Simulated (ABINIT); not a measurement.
**SnS2 (Berndtite-2T): one start, several treatments of the self-energy**

How much does the gap of SnS2 (Berndtite-2T) depend on the approximation to the self-energy?

Main program and level: ABINIT 10.8.3; PBEsol and many-body steps on it, plane waves.

The database entry behind the starting cell differs from later determinations by our own check (c about 0.5 % short), so it need not match the best structure at ambient conditions.

## (1) The structure

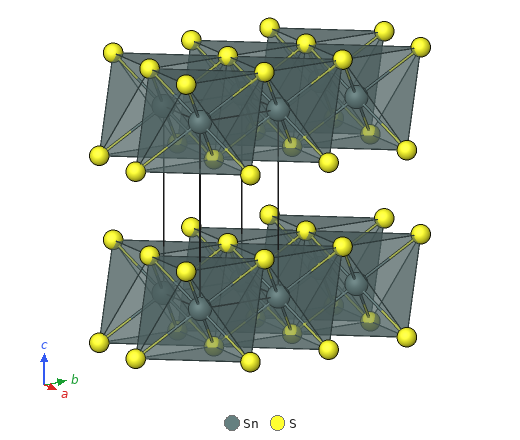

The cell as given, slightly off an axis (tin teal, sulfur yellow). 1×2×1 cells are drawn. Some periodic images of atoms are drawn too.

The cell and positions come from the Crystallography Open Database and are kept as given unless a step says otherwise.

## (2) Empty states on the mesh, 3×3×2 mesh, 114 bands

This step: ABINIT 10.8.3; DFT, PBEsol, plane waves, norm-conserving pseudopotentials.

The sums over transitions need many empty states on a uniform mesh; this step solves for them.

Contents of run.abi:

```
acell 3*1.0 Angstrom
rprim 
  3.639000000016 -0.000000000004 0.000000000000
  -1.819500000005 3.151466444388 0.000000000000
  0.000000000000 0.000000000000 5.868000000000
ntypat 2
znucl 50 16
natom 3
typat 1 2 2
xred 
  0.000000000000 0.000000000000 0.000000000000
  0.333333333333 0.666666666667 0.250000000000
  0.666666666667 0.333333333333 0.750000000000
pp_dirpath "pseudos"
pseudos "Sn.upf, S.upf"
ecut 32
ngkpt 3 3 2
nshiftk 1
shiftk 0 0 0
kptopt 1
chksymbreak 0
irdden 1
istwfk *1
nband 114
prtvol 0
optdriver 6
gwr_task "HDIAGO"
paral_kgb 0
occopt 1
indata_prefix "in"
outdata_prefix "out"
tmpdata_prefix "tmp"
```

The run is started by

```bash
> OMP_NUM_THREADS=1 mpirun -n 4 abinit run.abi > log
```

The program printed:

```text
.Version 10.8.3 of ABINIT. v10.8.2 released Aug 2026.

 Symmetries : space group P-3 m 1 (#164); Bravais hP (primitive hexag.)
[... echo of the input left out ...]
== DATASET  1 ==================================================================
-   mpi_nproc: 4, omp_nthreads: 1 (-1 if OMP is not activated)

--- !DatasetInfo
iteration_state: {dtset: 1, }
dimensions: {natom: 3, nkpt: 6, mband: 114, nsppol: 1, nspinor: 1, nspden: 1, mpw: 3959, }
cutoff_energies: {ecut:  32.0, pawecutdg:  -1.0, }
[...]
Indirect band gap semiconductor
 Fundamental gap:     1.806 (eV)
   VBM:     3.750 (eV) at k: [ 0.0000E+00,  0.0000E+00,  0.0000E+00]
   CBM:     5.556 (eV) at k: [ 3.3333E-01,  0.0000E+00,  5.0000E-01]
 Direct gap:         1.845 (eV) at k: [ 0.0000E+00,  0.0000E+00,  0.0000E+00]

== END DATASET(S) ==============================================================
================================================================================

 -outvars: echo values of variables after computation  --------
           etotal      0.0000000000E+00
            nband         114
             nkpt           6
          spgroup         164
 [... the other variables as echoed above ...]

 Calculation completed.
```

The job ended after 90 s (4 MPI ranks of Arm Neoverse V1, shared host; peak memory 3.5 GiB; 6 min of CPU time).

This step gave:

```
gap                                                           : 1.806 eV
k of the valence top                                          : 0, 0, 0
k of the conduction bottom                                    : 0.3333, 0, 0.5
least direct gap                                              : 1.845 eV
k points computed                                             : 6
lowest point of the top converged band, above the valence top : 61.2473 eV
```

On this mesh the gap is 1.806 eV.

The density comes from a self-consistent run that is not shown.

## (3) Screening, 3×3×2 mesh, 106 bands, screening to 152.4 eV

The RPA dielectric matrix is built and inverted for each q.

This step: RPA screening on PBEsol, plane waves, norm-conserving pseudopotentials.

Changes to run.abi since step 2:

```diff
@@ -21,10 +21,11 @@
 chksymbreak 0
-irdden 1
 istwfk *1
-nband 114
-prtvol 0
-optdriver 6
-gwr_task "HDIAGO"
-paral_kgb 0
 occopt 1
+irdwfk 1
+optdriver 3
+nband 106
+ecuteps 5.6
+inclvkb 2
+awtr 1
+symchi 1
 indata_prefix "in"
```

The program printed:

```text
.Version 10.8.3 of ABINIT. v10.8.2 released Aug 2026.

 Symmetries : space group P-3 m 1 (#164); Bravais hP (primitive hexag.)
[... echo of the input left out ...]
== DATASET  1 ==================================================================
-   mpi_nproc: 4, omp_nthreads: 1 (-1 if OMP is not activated)

--- !DatasetInfo
iteration_state: {dtset: 1, }
dimensions: {natom: 3, nkpt: 6, mband: 106, nsppol: 1, nspinor: 1, nspden: 1, mpw: 3959, }
cutoff_energies: {ecut:  32.0, pawecutdg:  -1.0, }
electrons: {nelect:   2.60000000E+01, charge:   0.00000000E+00, occopt:   1.00000000E+00, tsmear:   1.00000000E-02, }

 SCREENING: Calculation of the susceptibility and dielectric matrices

 Based on a program developped by R.W. Godby, V. Olevano, G. Onida, and L. Reining.
 Incorporated in ABINIT by V. Olevano, G.-M. Rignanese, and M. Torrent.
.Using double precision arithmetic ; gwpc =  8

[... cell and pseudopotentials left out ...]
--------------------------------------------------------------------------------

 ==== K-mesh for the wavefunctions ====
 Number of points in the irreducible wedge :     6
[... list of points left out ...]
 Together with 12 symmetry operations and time-reversal symmetry
 yields    18 points in the full Brillouin Zone.

 ==== Q-mesh for the screening function ====
 Number of points in the irreducible wedge :     6
[... list of points left out ...]
 Together with 12 symmetry operations and time-reversal symmetry
 yields    18 points in the full Brillouin Zone.

 setmesh: FFT mesh size selected  =    24x   24x   40
          total number of points  =        23040

 vcoul_init : cutoff-mode = AUXILIARY_FUNCTION
 q-points for optical limit:   1
     1)      0.000010    0.000020    0.000030

- screening: taking advantage of time-reversal symmetry
- Maximum band index for partially occupied states nbvw = 13
- Remaining bands to be divided among processors   nbcw = 93
- Number of bands treated by each node ~23

 Number of electrons calculated from density =   26.0000; Expected =   26.0000
 average of density, n =  0.057252
 r_s =    1.6096
 omega_plasma =   23.0808 [eV]

 calculating chi0 at frequencies [eV] :
  1    0.000000E+00    0.000000E+00
  2    0.000000E+00    2.308084E+01

--------------------------------------------------------------------------------
  q-point number  1        q = ( 0.000000, 0.000000, 0.000000) [r.l.u.]
--------------------------------------------------------------------------------
[... chi0 elements left out ...]
 For q-point:  0.000010 0.000020 0.000030
  dielectric constant =  11.8257
  dielectric constant without local fields =  13.7176

  Average fulfillment of the sum rule on Im[epsilon] for q-point    1 :     74.89  [%]
[... wings left out ...]
  q-point number  2        q = ( 0.333333, 0.000000, 0.000000) [r.l.u.]
--------------------------------------------------------------------------------
[... chi0 elements left out ...]
  Average fulfillment of the sum rule on Im[epsilon] for q-point    2 :     82.37  [%]

 [... 4 further q-points ...]
```

Elapsed: 16 s, on 4 MPI ranks; peak memory 0.67 GiB; 66 s of CPU time.

This step gave:

```
ε∞ with local fields, on this mesh, along the program's q direction : 11.83
the same without local fields                                       : 13.72
plasma frequency                                                    : 23.08 eV
plane waves in the screening matrix                                 : 287
```

Local fields lower ε∞ by 14 %. On a Γ-centred mesh this coarse the value itself is usually too large, while a short band sum pulls it down.

## (4) G0W0, Godby-Needs plasmon pole

The self-energy is evaluated for the states that the input lists, and the levels follow from it, in one-shot runs by the linearised quasiparticle equation.

This step: G0W0 on PBEsol, plane waves, norm-conserving pseudopotentials.

Changes to run.abi since step 3:

```diff
@@ -24,8 +24,17 @@
 irdwfk 1
-optdriver 3
+optdriver 4
 nband 106
+gwcalctyp 0
+ecutsigx 32
+symsigma 1
+nkptgw 2
+kptgw 
+  0.0000000000 0.0000000000 0.0000000000
+  0.3333333333 0.0000000000 0.5000000000
+bdgw 
+  11 15
+  12 15
 ecuteps 5.6
-inclvkb 2
-awtr 1
-symchi 1
+irdscr 1
+ppmodel 1
 indata_prefix "in"
```

The program printed:

```text
.Version 10.8.3 of ABINIT. v10.8.2 released Aug 2026.

 Symmetries : space group P-3 m 1 (#164); Bravais hP (primitive hexag.)
[... echo of the input left out ...]
== DATASET  1 ==================================================================
-   mpi_nproc: 4, omp_nthreads: 1 (-1 if OMP is not activated)

--- !DatasetInfo
iteration_state: {dtset: 1, }
dimensions: {natom: 3, nkpt: 6, mband: 106, nsppol: 1, nspinor: 1, nspden: 1, mpw: 3959, }
cutoff_energies: {ecut:  32.0, pawecutdg:  -1.0, }
electrons: {nelect:   2.60000000E+01, charge:   0.00000000E+00, occopt:   1.00000000E+00, tsmear:   1.00000000E-02, }

 SIGMA: Calculation of the GW corrections

 Based on a program developped by R.W. Godby, V. Olevano, G. Onida, and L. Reining.
 Incorporated in ABINIT by V. Olevano, G.-M. Rignanese, and M. Torrent.
.Using double precision arithmetic ; gwpc =  8

[... cell and pseudopotentials left out ...]
--------------------------------------------------------------------------------

 ==== K-mesh for the wavefunctions ====
 Number of points in the irreducible wedge :     6
[... list of points left out ...]
 Together with 12 symmetry operations and time-reversal symmetry
 yields    18 points in the full Brillouin Zone.

 ==== Q-mesh for screening function ====
 Number of points in the irreducible wedge :     6
[... list of points left out ...]
 Together with 12 symmetry operations and time-reversal symmetry
 yields    18 points in the full Brillouin Zone.

 vcoul_init : cutoff-mode = AUXILIARY_FUNCTION
 q-points for optical limit:   1
     1)      0.000010    0.000020    0.000030
 setmesh: FFT mesh size selected  =    32x   32x   60
          total number of points  =        61440

 Number of electrons calculated from density =   26.0000; Expected =   26.0000
 average of density, n =  0.057252
 r_s =    1.6096
 omega_plasma =   23.0808 [eV]

 === KS Band Gaps ===
  >>>> For spin  1
   Minimum direct gap =   1.8449 [eV], located at k-point      :   0.0000  0.0000  0.0000
   Fundamental gap    =   1.8059 [eV], Top of valence bands at :   0.0000  0.0000  0.0000
                                       Bottom of conduction at :   0.3333  0.0000  0.5000
 SIGMA fundamental parameters:
 PLASMON POLE MODEL  1
 number of plane-waves for SigmaX                 3959
 number of plane-waves for SigmaC and W            287
 number of plane-waves for wavefunctions          3959
 number of bands                                   106
 number of independent spin polarizations            1
 number of spinorial components                      1
 number of k-points in IBZ                           6
 number of q-points in IBZ                           6
 number of symmetry operations                      12
 number of k-points in BZ                           18
 number of q-points in BZ                           18
 number of frequencies for dSigma/dE                 9
 frequency step for dSigma/dE [eV]                0.25
 number of omega for Sigma on real axis              0
 max omega for Sigma on real axis  [eV]           0.00
 zcut for avoiding poles [eV]                     0.10

 EPSILON^-1 parameters (SCR file):
 dimension of the eps^-1 matrix on file            287
 dimension of the eps^-1 matrix used               287
 number of plane-waves for wavefunctions          3959
 number of bands                                   106
 number of q-points in IBZ                           6
 number of frequencies                               2
 number of real frequencies                          1
 number of imag frequencies                          1

 matrix elements of self-energy operator (all in [eV])

 Perturbative Calculation

--- !SelfEnergy_ee
iteration_state: {dtset: 1, }
kpoint     : [   0.000,    0.000,    0.000, ]
spin       : 1
KS_gap     :    1.845
QP_gap     :    2.676
Delta_QP_KS:    0.832
data: !SigmaeeData |
     Band     E0 <VxcDFT>   SigX SigC(E0)      Z dSigC/dE  Sig(E)    E-E0       E
       11   3.353 -13.412 -15.950   2.205   0.767  -0.304 -13.667  -0.256   3.098
       12   3.353 -13.412 -15.950   2.205   0.767  -0.304 -13.667  -0.256   3.098
       13   3.750 -13.333 -16.054   2.149   0.768  -0.301 -13.773  -0.440   3.310
       14   5.595 -12.676  -8.621  -3.561   0.793  -0.261 -12.284   0.391   5.986
       15   7.258 -10.749  -6.339  -3.987   0.805  -0.242 -10.409   0.340   7.599

--- !SelfEnergy_ee
iteration_state: {dtset: 1, }
kpoint     : [   0.333,    0.000,    0.500, ]
spin       : 1
KS_gap     :    2.362
QP_gap     :    3.042
Delta_QP_KS:    0.680
data: !SigmaeeData |
     Band     E0 <VxcDFT>   SigX SigC(E0)      Z dSigC/dE  Sig(E)    E-E0       E
       12   2.644 -12.517 -15.358   2.333   0.768  -0.302 -12.907  -0.391   2.253
       13   3.193 -13.144 -15.758   2.214   0.768  -0.303 -13.450  -0.306   2.887
       14   5.556 -12.438  -8.710  -3.256   0.791  -0.264 -12.065   0.373   5.929
       15   8.597 -10.822  -6.237  -4.110   0.800  -0.251 -10.442   0.380   8.977

== END DATASET(S) ==============================================================
================================================================================

 -outvars: echo values of variables after computation  --------
           etotal      0.0000000000E+00
            nband         106
             nkpt           6
          spgroup         164
 [... the other variables as echoed above ...]

 Calculation completed.
```

It took 11 s on 4 MPI ranks; peak memory 0.67 GiB.

This step gave:

- G0W0 gap on the points computed: 2.619 eV
- starting gap on the mesh: 1.806 eV
- k of the valence top: 0, 0, 0
- k of the conduction bottom: 0.3333, 0, 0.5
- Z at the valence top: 0.768
- Z at the conduction bottom: 0.791
- least direct G0W0 gap on the computed points: 2.676 eV

The gap on the mesh goes from 1.81 eV to 2.62 eV, a correction of +0.81 eV.

## (5) G0W0, Hybertsen-Louie plasmon pole

Changes to run.abi since step 4:

```diff
@@ -38,3 +38,3 @@
 irdscr 1
-ppmodel 1
+ppmodel 2
 indata_prefix "in"
```

The program printed:

```text
.Version 10.8.3 of ABINIT. v10.8.2 released Aug 2026.

 Symmetries : space group P-3 m 1 (#164); Bravais hP (primitive hexag.)
[... echo of the input left out ...]
== DATASET  1 ==================================================================
-   mpi_nproc: 4, omp_nthreads: 1 (-1 if OMP is not activated)

--- !DatasetInfo
iteration_state: {dtset: 1, }
dimensions: {natom: 3, nkpt: 6, mband: 106, nsppol: 1, nspinor: 1, nspden: 1, mpw: 3959, }
cutoff_energies: {ecut:  32.0, pawecutdg:  -1.0, }
electrons: {nelect:   2.60000000E+01, charge:   0.00000000E+00, occopt:   1.00000000E+00, tsmear:   1.00000000E-02, }

 SIGMA: Calculation of the GW corrections

 Based on a program developped by R.W. Godby, V. Olevano, G. Onida, and L. Reining.
 Incorporated in ABINIT by V. Olevano, G.-M. Rignanese, and M. Torrent.
.Using double precision arithmetic ; gwpc =  8

[... cell and pseudopotentials left out ...]
--------------------------------------------------------------------------------

 ==== K-mesh for the wavefunctions ====
 Number of points in the irreducible wedge :     6
[... list of points left out ...]
 Together with 12 symmetry operations and time-reversal symmetry
 yields    18 points in the full Brillouin Zone.

 ==== Q-mesh for screening function ====
 Number of points in the irreducible wedge :     6
[... list of points left out ...]
 Together with 12 symmetry operations and time-reversal symmetry
 yields    18 points in the full Brillouin Zone.

 vcoul_init : cutoff-mode = AUXILIARY_FUNCTION
 q-points for optical limit:   1
     1)      0.000010    0.000020    0.000030
 setmesh: FFT mesh size selected  =    32x   32x   60
          total number of points  =        61440

 Number of electrons calculated from density =   26.0000; Expected =   26.0000
[...]
number of omega for Sigma on real axis              0
 max omega for Sigma on real axis  [eV]           0.00
 zcut for avoiding poles [eV]                     0.10

 EPSILON^-1 parameters (SCR file):
 dimension of the eps^-1 matrix on file            287
 dimension of the eps^-1 matrix used               287
 number of plane-waves for wavefunctions          3959
 number of bands                                   106
 number of q-points in IBZ                           6
 number of frequencies                               2
 number of real frequencies                          1
 number of imag frequencies                          1

 matrix elements of self-energy operator (all in [eV])

 Perturbative Calculation

--- !SelfEnergy_ee
iteration_state: {dtset: 1, }
kpoint     : [   0.000,    0.000,    0.000, ]
spin       : 1
KS_gap     :    1.845
QP_gap     :    2.678
Delta_QP_KS:    0.833
data: !SigmaeeData |
     Band     E0 <VxcDFT>   SigX SigC(E0)      Z dSigC/dE  Sig(E)    E-E0       E
       11   3.353 -13.412 -15.950   1.941   0.825  -0.213 -13.904  -0.492   2.861
       12   3.353 -13.412 -15.950   1.941   0.825  -0.213 -13.904  -0.492   2.861
       13   3.750 -13.333 -16.054   1.849   0.823  -0.215 -14.051  -0.718   3.032
[...]
--- !SelfEnergy_ee
iteration_state: {dtset: 1, }
kpoint     : [   0.333,    0.000,    0.500, ]
spin       : 1
KS_gap     :    2.362
QP_gap     :    2.982
Delta_QP_KS:    0.619
data: !SigmaeeData |
     Band     E0 <VxcDFT>   SigX SigC(E0)      Z dSigC/dE  Sig(E)    E-E0       E
[...]
14   5.556 -12.438  -8.710  -3.646   0.832  -0.202 -12.370   0.068   5.624
       15   8.597 -10.822  -6.237  -4.294   0.838  -0.194 -10.578   0.244   8.841

== END DATASET(S) ==============================================================
================================================================================

 -outvars: echo values of variables after computation  --------
           etotal      0.0000000000E+00
            nband         106
             nkpt           6
          spgroup         164
 [... the other variables as echoed above ...]

 Calculation completed.
```

It took 11 s on 4 MPI ranks; peak memory 0.65 GiB.

Numbers from this step:

```
G0W0 gap on the points computed              : 2.592 eV
starting gap on the mesh                     : 1.806 eV
k of the valence top                         : 0, 0, 0
k of the conduction bottom                   : 0.3333, 0, 0.5
Z at the valence top                         : 0.823
Z at the conduction bottom                   : 0.832
least direct G0W0 gap on the computed points : 2.678 eV
```

Against G0W0 in ABINIT (3×3×2 mesh, 106 bands, screening to 152.4 eV, Godby-Needs plasmon pole), the gap moves by −0.027 eV.

## (6) G0W0, von der Linden-Horsch plasmon pole

Changes to run.abi since step 5:

```diff
@@ -38,3 +38,3 @@
 irdscr 1
-ppmodel 2
+ppmodel 3
 indata_prefix "in"
```

The program printed:

```text
.Version 10.8.3 of ABINIT. v10.8.2 released Aug 2026.

 Symmetries : space group P-3 m 1 (#164); Bravais hP (primitive hexag.)
[... echo of the input left out ...]
== DATASET  1 ==================================================================
-   mpi_nproc: 4, omp_nthreads: 1 (-1 if OMP is not activated)

--- !DatasetInfo
iteration_state: {dtset: 1, }
dimensions: {natom: 3, nkpt: 6, mband: 106, nsppol: 1, nspinor: 1, nspden: 1, mpw: 3959, }
cutoff_energies: {ecut:  32.0, pawecutdg:  -1.0, }
[...]
Band     E0 <VxcDFT>   SigX SigC(E0)      Z dSigC/dE  Sig(E)    E-E0       E
[...]
14   5.556 -12.438  -8.710  -3.585   0.830  -0.205 -12.319   0.119   5.675
       15   8.597 -10.822  -6.237  -4.408   0.839  -0.191 -10.673   0.149   8.746

== END DATASET(S) ==============================================================
================================================================================

 -outvars: echo values of variables after computation  --------
           etotal      0.0000000000E+00
            nband         106
             nkpt           6
          spgroup         164
 [... the other variables as echoed above ...]

 Calculation completed.
```

It took 6.2 s on 4 MPI ranks; peak memory 0.62 GiB; 25 s of CPU time.

Numbers from this step:

- G0W0 gap on the points computed: 2.69 eV
- starting gap on the mesh: 1.806 eV
- k of the valence top: 0, 0, 0
- k of the conduction bottom: 0.3333, 0, 0.5
- least direct G0W0 gap on the computed points: 2.748 eV

Against G0W0 in ABINIT (3×3×2 mesh, 106 bands, screening to 152.4 eV, Godby-Needs plasmon pole), the gap moves by +0.071 eV.

(Continued in part 2 of 2.)

[Paths, hosts, dates, memory and timing lines, banners, echoed tables and standing remarks are left out of the program output.]

[Logs are printed without paths, hosts, clocks, repeated set-up lines and the standing remarks that a program may print on its own settings, such as how far it seeks lower states.]

[Runs of the session that timed out or met a known fault of the program may be left out.]

[Hosts, paths, dates, database ids (printed as entryN), source tags and the programs' standing remarks are cut or masked in the printed files.]

[G0W0 gaps are taken among the corrected bands and points alone; a level outside them can change the order at an edge.]

[Where the unnamed code stands beside ABINIT at settings called matched, ABINIT's density can come from a denser mesh and the files from another edition; pairs whose starting gaps differed by over 0.03 eV were left out, so agreement reads better than it is.]
